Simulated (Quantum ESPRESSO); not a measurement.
# Migration path: V_S in Al₂ZnS₄

An S vacancy in Al₂ZnS₄ (Fd3̄m), in a supercell of 56 atoms with charge +2. A path for an S atom between two relaxed sites was found by the nudged elastic band method with five images, the highest of which climbs to the saddle (PBEsol, Quantum ESPRESSO). Points are images; the line only guides the eye.

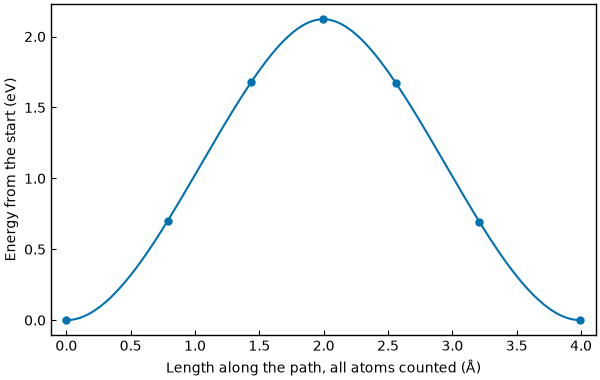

The barrier is 2.12 eV, the same both ways to within 0.01 eV. With an assumed attempt frequency of 10¹³ per second, that means practically no hops at 600 K. No image-charge correction is applied; it largely cancels along a path at fixed charge. The host's structure is taken as given; whether Al₂ZnS₄ has it at room conditions isn't tested.

Values given without a source come from calculations.

The run (Quantum ESPRESSO's neb.x, nudged elastic band, PBEsol, Al16Zn8S31, 55 atoms, charge +2, cutoff 544.2 eV) took 42 min on 16 MPI ranks of Arm Neoverse N1, shared host.

[This study's Quantum ESPRESSO runs used version 7.5.]
